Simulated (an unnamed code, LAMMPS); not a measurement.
**Liquid mixture of diglyme and H2O at 300 K (72 atoms), the geometry as built**

3 diglyme, 1 H2O placed at random, at 0.942 g/cm³; overlaps pushed apart, then 10 ps at 450 K with MMFF94 bonds, angles, torsions, charges and radii (Halgren, J. Comput. Chem. 17, 490 (1996)) in harmonic and 12-6 forms; SPC/E water (Berendsen, Grigera and Straatsma, J. Phys. Chem. 91, 6269 (1987)). Snapshot after 20 ps at 300 K and fixed volume.

This is the geometry as built. Method: Kohn-Sham DFT, PBE+D3(BJ), PAW (set soft_2), plane waves (unnamed code); cutoff 420 eV, Γ point, fermi-dirac smearing of 0.05 eV; density 0.942 g/cm³.

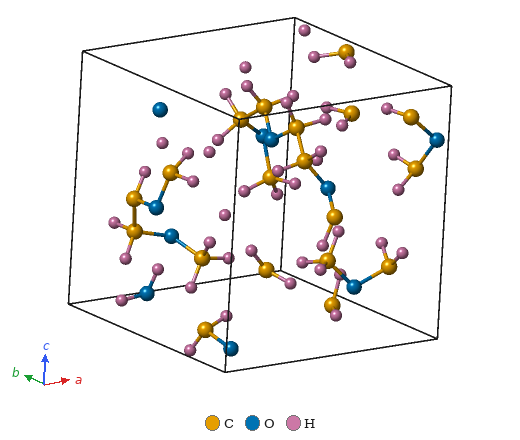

The structure (carbon orange, oxygen blue, hydrogen pink). Bonds to atoms that aren't drawn are left out. Some periodic images of atoms are drawn too.

Extended XYZ; positions in Å, forces in eV/Å, q the Löwdin charge in e:

```xyz
72
Lattice="9.050 0.000 0.000 0.000 9.050 0.000 0.000 0.000 9.050" Properties=species:S:1:pos:R:3:charge:R:1:forces:R:3 pbc="T T T"
C 2.790 5.310 2.280 -0.24 0.633 1.666 0.703
O 2.480 6.707 2.733 -0.35 -0.176 -1.255 -0.127
C 1.080 6.960 3.023 -0.04 -0.093 -0.645 0.667
C 0.564 6.413 4.401 -0.07 1.019 1.594 -1.227
O 0.491 5.038 4.466 -0.33 0.322 -1.366 0.055
C 0.705 4.621 5.796 -0.05 0.387 -1.148 1.159
C 8.602 4.951 6.783 -0.06 1.729 -0.192 0.625
O 0.149 4.686 8.107 -0.36 -1.277 0.948 -0.134
C 8.124 4.819 0.022 -0.23 -0.779 -0.923 -0.920
H 2.542 4.605 3.071 0.20 -0.236 -0.212 0.099
H 3.908 5.285 2.141 0.19 -0.964 0.114 -0.135
H 2.244 5.125 1.356 0.20 -0.024 -0.200 -0.279
H 0.395 6.483 2.265 0.15 0.605 0.656 0.033
H 1.039 8.079 3.037 0.20 -0.424 -0.807 -0.176
H 8.643 6.824 4.610 0.18 -0.846 0.734 -0.030
H 1.222 6.750 5.189 0.17 0.555 0.542 0.455
H 0.850 3.519 5.768 0.19 -0.213 0.336 -0.074
H 1.684 4.987 6.269 0.16 -0.987 0.083 -0.728
H 7.722 4.303 6.647 0.16 0.001 0.102 -0.144
H 8.323 6.018 6.750 0.18 -0.169 -0.222 -0.122
H 8.480 4.935 1.044 0.19 0.410 0.265 0.050
H 7.320 5.569 8.813 0.15 1.088 -0.033 0.157
H 7.577 3.860 9.041 0.17 -0.098 0.045 0.270
C 4.448 0.140 4.926 -0.23 -0.479 -0.973 -0.944
O 4.936 1.251 5.589 -0.33 0.458 1.128 -1.161
C 4.064 1.511 6.610 -0.05 0.557 -0.980 2.872
C 4.513 2.661 7.434 -0.05 1.721 -1.018 -0.783
O 4.364 3.843 6.705 -0.33 -0.545 -0.244 -0.132
C 4.770 4.885 7.545 -0.06 0.862 0.458 -1.069
C 4.761 6.146 6.753 -0.04 0.631 2.049 -0.016
O 5.943 6.380 5.943 -0.36 0.275 -0.092 -0.738
C 5.905 5.784 4.630 -0.24 0.270 -1.340 0.438
H 5.282 8.505 4.886 0.20 -0.094 -1.073 0.109
H 4.127 0.304 3.906 0.18 0.103 0.696 -0.909
H 3.488 8.833 5.357 0.17 0.738 -0.522 0.326
H 4.023 0.568 7.216 0.17 -0.100 0.638 0.408
H 3.060 1.663 6.348 0.18 -1.892 0.469 -1.127
H 4.036 2.663 8.394 0.18 -0.782 0.184 0.880
H 5.606 2.495 7.636 0.14 -0.323 0.151 0.104
H 5.797 4.638 7.872 0.15 -0.232 0.335 0.458
H 4.072 5.003 8.351 0.18 -0.459 0.019 1.092
H 3.851 6.190 6.136 0.17 -0.032 -0.015 -0.132
H 4.738 7.061 7.422 0.20 -0.099 -0.966 -0.369
H 6.111 4.662 4.682 0.16 -0.282 1.117 -0.094
H 6.548 6.212 3.830 0.19 0.500 0.298 1.054
H 4.938 5.963 4.216 0.19 -1.336 -0.218 -0.338
C 6.045 2.496 2.514 -0.23 1.157 2.409 -0.929
O 7.023 2.204 1.530 -0.35 0.673 -0.905 0.020
C 8.289 1.954 2.154 -0.08 -0.066 -1.416 -0.904
C 0.259 1.582 1.058 -0.08 0.264 -1.950 1.825
O 0.288 0.120 0.774 -0.35 -0.524 1.112 0.065
C 8.090 8.599 0.271 -0.08 2.420 1.573 -2.128
C 7.610 0.292 8.042 -0.08 1.876 -2.142 0.159
O 8.692 0.180 7.112 -0.36 0.090 0.709 -1.214
C 8.455 0.977 5.902 -0.24 -0.759 -1.523 1.151
H 5.746 3.522 2.222 0.18 -0.714 -0.172 0.391
H 5.243 1.817 2.488 0.22 -1.212 -1.065 0.108
H 6.520 2.603 3.478 0.18 -0.121 -0.281 0.764
H 8.569 2.812 2.733 0.19 0.566 0.960 0.371
H 8.188 1.113 2.884 0.16 0.128 0.148 -0.305
H 1.298 1.808 1.354 0.22 -0.195 -0.175 0.215
H 0.087 2.153 0.197 0.21 -0.476 0.804 -1.678
H 7.418 8.629 1.044 0.21 -2.248 0.019 1.865
H 8.365 7.564 0.033 0.20 -0.125 0.059 -0.148
H 7.331 1.307 8.108 0.18 -0.488 1.415 0.727
H 6.820 8.760 7.645 0.20 -1.570 -0.577 -0.444
H 8.261 1.992 6.158 0.18 -0.036 1.338 0.510
H 0.318 0.925 5.337 0.21 0.395 -0.204 -0.567
H 7.528 0.676 5.353 0.17 0.620 -0.333 0.085
O 2.745 8.254 0.232 -0.75 0.250 -0.273 0.195
H 1.763 8.370 0.084 0.39 0.965 0.069 0.783
H 2.906 7.927 1.163 0.38 -0.793 0.216 -1.024
```

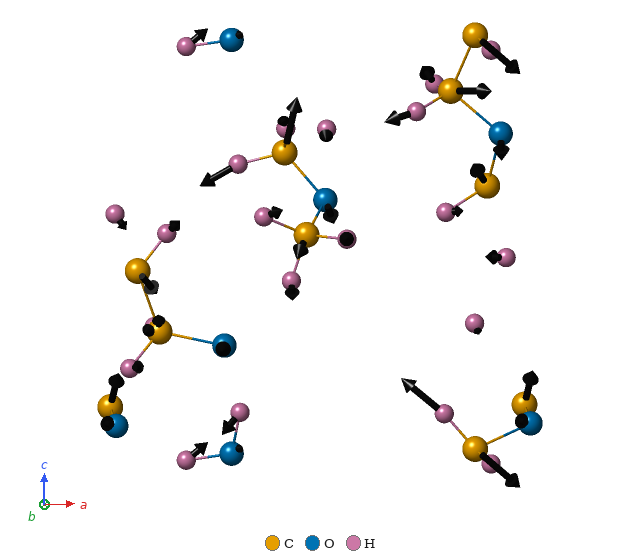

The forces as arrows, the longest 3.59 eV/Å. Drawn is a slice 4 Å thick, seen along the normal of the ac plane. Bonds to atoms that aren't drawn are left out.

The force components of 0.85 eV/Å r.m.s. hold both thermal displacement and the mismatch between the potential that made the cell and DFT, above all in bond lengths inside molecules. The network of contacts between molecules at the start is that of the classical potential that made the cell, and needn't be the one that DFT or experiment would give. The density was typed from a rule of thumb and may lie off the real one at this temperature. Only the Γ point is sampled, in a cell whose shortest periodic width is 9 Å. The Löwdin charges lack the electrons that the projection spills, 0.033 e an atom on average.

The r.m.s. force component is 0.855 eV/Å; the longest force, 3.59 eV/Å, acts on C52.

The run (unnamed code, SCF and DOS, PBE+D3(BJ), H22C9O5, 72 atoms, k-mesh 1×1×1, cutoff 420 eV) took 4.1 s on 4 threads of Arm Neoverse V2, shared host.

[Logs are printed without paths, hosts, clocks, repeated set-up lines and the standing remarks that a program may print on its own settings, such as how far it seeks lower states.]

[Hosts, paths, dates, database ids (printed as entryN), source tags and the programs' standing remarks are cut or masked in the printed files.]

[The MMFF94 radii named for the starting cell were scaled by 0.96; in molecules described by MMFF94, hydrogen bound to N, O or S took a small fixed 12-6 site in their place.]
